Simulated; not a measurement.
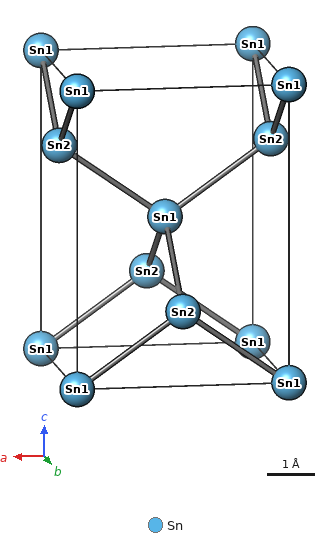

*The starting structure (ball-and-stick view of the cell 2 times as large as that of the calculation, set on its symmetry axes, seen at an oblique angle; atoms are numbered from 1 in the order of the input). An atom can appear more than once, as a periodic image.*

Near neighbours in the periodic cell (some may lie outside the picture): Sn has 4 Sn at 2.81 to 2.84 Å.

## Run report: Sn, geometry relaxation (part 1 of 2)

System: Sn (Imma, 2 atoms in the cell).
Method: DFT PBEsol, scalar-relativistic, plane waves, PAW, no spin polarisation.

The structure derives from an entry of the Crystallography Open Database. It belongs to a series of runs on one base structure; here: film's bulk on the substrate's plane, third vector and atoms relaxed. Figures and captions count atoms from 1; the log counts them from 0 in places.

## What the program printed
```
Warning: crystal.symmetry: narrowed to the stabiliser of the k-point mesh — unitary ops 8 → 2; excluded 6 operations that carry a point of the 8×6×15 mesh (shift [0, 0, 0]) off the mesh (the run samples exactly the mesh kpoints.mp_grid names, as under crystal.symmetry.detect: false, and its converged state has the mesh's symmetry, not the crystal's; ε∞, the Born charges and the force constants of a linear response (`dielectric:` by the response, `phonons.method: dfpt`) are averaged over those of the crystal's operations that the state keeps within a tolerance, where `mesh_tensors`, `unaveraged_element` or `gamma_mean_max_change_ev_ang2` stands beside them; a row that `dielectric.field_direction` solves alone is averaged likewise, with nothing beside; a Γ-centred mesh of equal divisions is mapped onto itself by every operation and keeps the whole group, as does a half-shifted one under kpoints.further_shifts: images)
Engine: dft, x86_64-unknown-linux-gnu
Pseudopotentials: kind: paw
Pseudopotential: Sn, paw, valence charge 14, recommended cutoff 420 eV (normal), Sn.paw
Functional definition: PBEsol
  exchange = pbesol_x
  correlation = pbesol_c
Crystal: 2 atoms, lattice volume = 69.534 Å³
Basis set: ecut = 420 eV, 1379 PW (Γ), exchange–correlation on 64×90×64 points (8 copies of the dense FFT grid, shifted against one another)
Bands: 18, of which v1, the nominal top of the filled ones, is band 14 counted from 1 (13 counted from 0)
Symmetry: 2 space group operations
k-points: 362 of 720
Non-local potential: Sn, projectors of the file, l = 0: 2, l = 1: 2, l = 2: 2, l = 3: 2
PAW form: soft (Blöchl's): semilocal exchange-correlation on the pseudo side does not see the compensation charge
PAW frozen core: Sn, regenerated for the run's functional, and the local potential with it (the file was generated under x = pbe(κ = 0.804, μ = 0.2195149727645171), c = pbe(β = 0.06672455060314922))
PAW one-centre angular grid: Sn, 590 points (default); XC on 64 Gauss nodes
Initial density: superposition of atomic densities (neutral atoms: chi_scale 0, normalization atom), corrected by the library's trained network
Initial wavefunctions: pseudopotential atomic-orbital guess
Functional: x = pbesol(κ = 0.804, μ = 0.12345679012345678), c = pbesol(β = 0.046)
SCF iter   1: F=—  HF=-11899.505382 eV  |F-HF|=—  |Δ(HF+E_count)|=         —  Δρ=2.45e-3  dr2=4.49e-3  ethr=1.77e-3  ⟨swp⟩=5.9  Hψ=34129  notcnv=0
preconditioner: auto → Kerker (q_TF=auto, 2.345 Å⁻¹)  [metal: Δε(μ)=0.082 eV  Ē_g=19.947 eV  σ=0.100 eV  W_gap=0.43  n_scr=14 (ndim 8)  ℏωp=23.6 eV  f_vac=0.102  D(μ)=0.13/eV (n_scr^D=0)]
SCF iter   2: F=—  HF=-11899.502640 eV  |F-HF|=—  |Δ(HF+E_count)|=   2.74e-3  Δρ=1.47e-3  dr2=2.16e-3  ethr=1.60e-5  ⟨swp⟩=1.4  Hψ=10151  notcnv=0
SCF iter   3: F=—  HF=-11899.502466 eV  |F-HF|=—  |Δ(HF+E_count)|=   1.74e-4  Δρ=5.39e-4  dr2=2.99e-4  ethr=7.71e-6  ⟨swp⟩=2.0  Hψ=11585  notcnv=0
SCF iter   4: F=—  HF=-11899.502594 eV  |F-HF|=—  |Δ(HF+E_count)|=   1.28e-4  Δρ=5.07e-4  dr2=2.17e-4  ethr=1.07e-6  ⟨swp⟩=2.0  Hψ=11584  notcnv=0
SCF iter   5: F=—  HF=-11899.502557 eV  |F-HF|=—  |Δ(HF+E_count)|=   3.64e-5  Δρ=7.51e-5  dr2=3.78e-6  ethr=7.76e-7  ⟨swp⟩=2.0  Hψ=11586  notcnv=0
SCF iter   6: F=—  HF=-11899.502562 eV  |F-HF|=—  |Δ(HF+E_count)|=   4.90e-6  Δρ=1.60e-5  dr2=2.05e-7  ethr=1.35e-8  ⟨swp⟩=2.0  Hψ=11593  notcnv=0
SCF iter   7: F=-11899.502563 eV  HF=-11899.502563 eV  |F-HF|=1.11e-8  |Δ(HF+E_count)|=   4.23e-7  Δρ=7.20e-6  dr2=2.54e-8  ethr=3.57e-10  ⟨swp⟩=11.7  Hψ=46045  notcnv=0
SCF 1 converged in 7 iterations: F = -11899.502563 eV  dr2 = 2.54e-8
  greatest PAW one-centre occupation: 0.991 electrons in one spin orbital (limit 2), on the Sn atom at site 1 (counted from 0), in its partial waves of l = 2
relax step   1: F+E_penalty+E_count = -11899.50256254 eV  Δ(F+E_penalty+E_count) = +0.000e0 eV  max|allowed force component| = 1.441e-1 eV/Å  Δτ_max = 0.0000 Å  P = +0.251 GPa  Ω = 69.534 Å³  fix = [a, b, gamma]  reactions: a +1.074, b +0.409 GPa; gamma +0.024 GPa/rad  (7 SCF iters, dr2 threshold 1.00e-7 eV, accepted)
Crystal: 2 atoms, lattice volume = 69.132 Å³
Basis set: ecut = 420 eV, 1363 PW (Γ), exchange–correlation on 64×90×64 points (8 copies of the dense FFT grid, shifted against one another)
Initial density: handed on by an earlier stage of this run
Initial wavefunctions: those handed on with the density
iter 1 solved again at ethr=1.38e-6 eV; its pass at ethr=3.10e-3 eV (dr2=3.86e-4 eV) is discarded
SCF iter   1: F=—  HF=-11899.501413 eV  |F-HF|=—  |Δ(HF+E_count)|=         —  Δρ=1.11e-3  dr2=4.06e-4  ethr=1.38e-6  ⟨swp⟩=2.8  Hψ=41438  notcnv=0
preconditioner: auto → none  [insulator: Δε(μ)=0.120 eV  Ē_g=20.038 eV  σ=0.100 eV  W_gap=0.60  n_scr=14 (ndim 8)  ℏωp=23.6 eV  f_vac=0.084  D(μ)=0.10/eV (n_scr^D=0)  ε∞_Penn≈2.4]
SCF iter   2: F=—  HF=-11899.501339 eV  |F-HF|=—  |Δ(HF+E_count)|=   7.40e-5  Δρ=4.90e-4  dr2=8.53e-5  ethr=1.38e-6  ⟨swp⟩=2.0  Hψ=10493  notcnv=0
SCF iter   3: F=—  HF=-11899.501332 eV  |F-HF|=—  |Δ(HF+E_count)|=   6.42e-6  Δρ=8.14e-5  dr2=5.07e-6  ethr=3.05e-7  ⟨swp⟩=2.0  Hψ=7446  notcnv=0
SCF iter   4: F=-11899.501331 eV  HF=-11899.501331 eV  |F-HF|=2.13e-8  |Δ(HF+E_count)|=   1.76e-6  Δρ=1.41e-5  dr2=6.36e-8  ethr=7.14e-10  ⟨swp⟩=9.1  Hψ=50444  notcnv=0
SCF 2 converged in 4 iterations: F = -11899.501331 eV  dr2 = 6.36e-8
relax step   2: F+E_penalty+E_count = -11899.50133072 eV  Δ(F+E_penalty+E_count) = +1.232e-3 eV  max|allowed force component| = 2.172e-1 eV/Å  Δτ_max = 0.0212 Å  P = +0.483 GPa  Ω = 69.132 Å³  energy of the carried Pulay correction = +6.641e-5 eV  fix = [a, b, gamma]  (4 SCF iters, dr2 threshold 2.00e-7 eV, rejected (line search))
Crystal: 2 atoms, lattice volume = 69.335 Å³
Basis set: ecut = 420 eV, 1371 PW (Γ), exchange–correlation on 64×90×64 points (8 copies of the dense FFT grid, shifted against one another)
iter 1 solved again at ethr=5.51e-7 eV; its pass at ethr=3.10e-3 eV (dr2=1.54e-4 eV) is discarded
SCF iter   1: F=—  HF=-11899.504389 eV  |F-HF|=—  |Δ(HF+E_count)|=         —  Δρ=6.96e-4  dr2=1.57e-4  ethr=5.51e-7  ⟨swp⟩=3.0  Hψ=40339  notcnv=0
preconditioner: auto → Kerker (q_TF=auto, 2.346 Å⁻¹)  [metal: Δε(μ)=0.088 eV  Ē_g=20.027 eV  σ=0.100 eV  W_gap=0.41  n_scr=14 (ndim 8)  ℏωp=23.6 eV  f_vac=0.086  D(μ)=0.12/eV (n_scr^D=0)]
SCF iter   2: F=—  HF=-11899.504362 eV  |F-HF|=—  |Δ(HF+E_count)|=   2.67e-5  Δρ=3.81e-4  dr2=6.17e-5  ethr=5.51e-7  ⟨swp⟩=1.0  Hψ=6540  notcnv=0
SCF iter   3: F=—  HF=-11899.504353 eV  |F-HF|=—  |Δ(HF+E_count)|=   9.00e-6  Δρ=7.23e-5  dr2=4.52e-6  ethr=2.20e-7  ⟨swp⟩=1.0  Hψ=6516  notcnv=0
SCF iter   4: F=—  HF=-11899.504352 eV  |F-HF|=—  |Δ(HF+E_count)|=   5.88e-7  Δρ=2.77e-5  dr2=8.13e-7  ethr=1.61e-8  ⟨swp⟩=2.3  Hψ=11607  notcnv=0
SCF iter   5: F=—  HF=-11899.504353 eV  |F-HF|=—  |Δ(HF+E_count)|=   5.09e-7  Δρ=7.22e-6  dr2=8.44e-8  ethr=2.90e-9  ⟨swp⟩=2.0  Hψ=7947  notcnv=0
SCF iter   6: F=—  HF=-11899.504353 eV  |F-HF|=—  |Δ(HF+E_count)|=   4.09e-8  Δρ=2.20e-6  dr2=5.67e-9  ethr=3.02e-10  ⟨swp⟩=2.0  Hψ=7968  notcnv=0
SCF iter   7: F=—  HF=-11899.504353 eV  |F-HF|=—  |Δ(HF+E_count)|=   4.41e-9  Δρ=6.54e-7  dr2=4.98e-10  ethr=2.03e-11  ⟨swp⟩=2.0  Hψ=7963  notcnv=0
SCF iter   8: F=-11899.504353 eV  HF=-11899.504353 eV  |F-HF|=7.28e-12  |Δ(HF+E_count)|=  4.11e-10  Δρ=1.78e-7  dr2=2.15e-11  ethr=1.00e-12  ⟨swp⟩=7.0  Hψ=30704  notcnv=0
SCF 3 converged in 8 iterations: F = -11899.504353 eV  dr2 = 2.15e-11
relax step   3: F+E_penalty+E_count = -11899.50435293 eV  Δ(F+E_penalty+E_count) = -1.790e-3 eV  max|allowed force component| = 1.403e-2 eV/Å  Δτ_max = 0.0075 Å  P = +0.356 GPa  Ω = 69.335 Å³  energy of the carried Pulay correction = +3.279e-5 eV  fix = [a, b, gamma]  reactions: a +0.763, b +0.484 GPa; gamma +0.038 GPa/rad  (8 SCF iters, accepted)
Crystal: 2 atoms, lattice volume = 69.216 Å³
iter 1 solved again at ethr=2.53e-8 eV; its pass at ethr=3.10e-3 eV (dr2=7.09e-6 eV) is discarded
SCF iter   1: F=—  HF=-11899.504445 eV  |F-HF|=—  |Δ(HF+E_count)|=         —  Δρ=7.46e-5  dr2=4.37e-6  ethr=2.53e-8  ⟨swp⟩=3.0  Hψ=39898  notcnv=0
preconditioner: auto → Kerker (q_TF=auto, 2.346 Å⁻¹)  [metal: Δε(μ)=0.082 eV  Ē_g=20.033 eV  σ=0.100 eV  W_gap=0.39  n_scr=14 (ndim 8)  ℏωp=23.6 eV  f_vac=0.085  D(μ)=0.12/eV (n_scr^D=0)]
SCF iter   2: F=—  HF=-11899.504445 eV  |F-HF|=—  |Δ(HF+E_count)|=   3.38e-7  Δρ=4.78e-5  dr2=2.03e-6  ethr=1.56e-8  ⟨swp⟩=1.0  Hψ=6516  notcnv=0
SCF iter   3: F=—  HF=-11899.504444 eV  |F-HF|=—  |Δ(HF+E_count)|=   1.84e-7  Δρ=1.03e-5  dr2=1.90e-7  ethr=7.24e-9  ⟨swp⟩=2.0  Hψ=7180  notcnv=0
SCF iter   4: F=-11899.504444 eV  HF=-11899.504444 eV  |F-HF|=2.08e-8  |Δ(HF+E_count)|=   2.51e-8  Δρ=5.59e-6  dr2=4.63e-8  ethr=2.90e-10  ⟨swp⟩=10.2  Hψ=42781  notcnv=0
SCF 4 converged in 4 iterations: F = -11899.504444 eV  dr2 = 4.63e-8
relax step   4: F+E_penalty+E_count = -11899.50444442 eV  Δ(F+E_penalty+E_count) = -9.149e-5 eV  max|allowed force component| = 1.605e-3 eV/Å  Δτ_max = 0.0003 Å  P = +0.430 GPa  Ω = 69.216 Å³  energy of the carried Pulay correction = +5.244e-5 eV  fix = [a, b, gamma]  reactions: a +0.757, b +0.541 GPa; gamma +0.038 GPa/rad  (4 SCF iters, dr2 threshold 8.11e-8 eV, accepted)
Initial wavefunctions: pseudopotential atomic-orbital guess (no wavefunctions were taken with the density)
iter 1 solved again at ethr=3.68e-7 eV; its pass at ethr=3.10e-3 eV (dr2=1.03e-4 eV) is discarded
SCF iter   1: F=—  HF=-11899.504391 eV  |F-HF|=—  |Δ(HF+E_count)|=         —  Δρ=7.36e-6  dr2=4.98e-8  ethr=3.68e-7  ⟨swp⟩=2.6  Hψ=49109  notcnv=0
eigensolver tolerance schedule: the retry pair's looser diagonalisation over-reported the residual by 2067.38 of it (diagonalisation noise at 0.33 of the residual, at the tolerance the schedule requests for it); recorded, not acted on — ethr = c·dr2/N_el stays at c = 1.0e-1
preconditioner: auto → Kerker (q_TF=auto, 2.346 Å⁻¹)  [metal: Δε(μ)=0.083 eV  Ē_g=20.033 eV  σ=0.100 eV  W_gap=0.39  n_scr=14 (ndim 8)  ℏωp=23.6 eV  f_vac=0.085  D(μ)=0.12/eV (n_scr^D=0)]
SCF iter   2: F=—  HF=-11899.504391 eV  |F-HF|=—  |Δ(HF+E_count)|=   2.95e-7  Δρ=4.86e-6  dr2=2.84e-8  ethr=1.78e-10  ⟨swp⟩=3.0  Hψ=12498  notcnv=0
SCF iter   3: F=—  HF=-11899.504391 eV  |F-HF|=—  |Δ(HF+E_count)|=   2.24e-8  Δρ=2.62e-6  dr2=3.84e-9  ethr=1.01e-10  ⟨swp⟩=2.0  Hψ=11590  notcnv=0
SCF iter   4: F=—  HF=-11899.504391 eV  |F-HF|=—  |Δ(HF+E_count)|=   1.16e-9  Δρ=1.51e-6  dr2=1.72e-9  ethr=1.37e-11  ⟨swp⟩=2.2  Hψ=11514  notcnv=0
SCF iter   5: F=—  HF=-11899.504391 eV  |F-HF|=—  |Δ(HF+E_count)|=  7.00e-10  Δρ=6.24e-7  dr2=1.55e-10  ethr=6.15e-12  ⟨swp⟩=2.0  Hψ=11591  notcnv=0
SCF iter   6: F=-11899.504391 eV  HF=-11899.504391 eV  |F-HF|=3.64e-12  |Δ(HF+E_count)|=  8.91e-11  Δρ=9.71e-8  dr2=4.38e-12  ethr=1.00e-12  ⟨swp⟩=6.8  Hψ=32413  notcnv=0
SCF 5 converged in 6 iterations: F = -11899.504391 eV  dr2 = 4.38e-12
relax step   5: F+E_penalty+E_count = -11899.50439082 eV  Δ(F+E_penalty+E_count) = +5.360e-5 eV  max|allowed force component| = 1.640e-3 eV/Å  Δτ_max = 0.0000 Å  P = +0.430 GPa  Ω = 69.216 Å³  fix = [a, b, gamma]  reactions: a +0.757, b +0.541 GPa; gamma +0.038 GPa/rad  stress off target by 8.20e-3 GPa on what of the cell is left free  SCF on the basis re-selected at this cell (its energy is not comparable with the rows above)  (6 SCF iters)
```

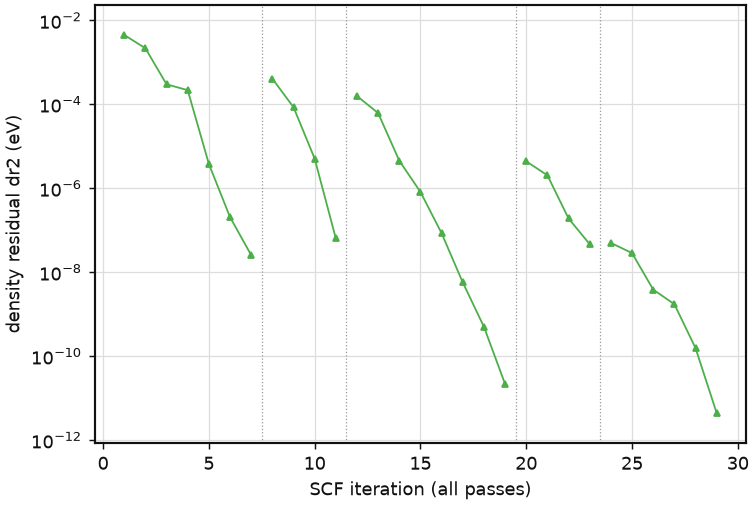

*Convergence of the self-consistent field: density residual dr2 against the SCF iteration. The dotted lines part the SCF passes of the relaxation: geometry steps, rejected trials and re-solves on a re-selected basis.*

The 5 passes take 4 to 8 iterations each, 29 in all.

Time and hardware: the PBEsol cell relaxation behind this (2 atoms in its input) took 40 s (wall time) on 2 threads of Intel Xeon 6975P-C (Granite Rapids), with a peak memory of 0.73 GiB. Launch command: `dft run input.yaml --threads 2 --pin off --max-ram 5120MiB --backend cpu --events-out ev --progress --plain --runs-dir out`. The host was shared with other jobs. The program was a development build.
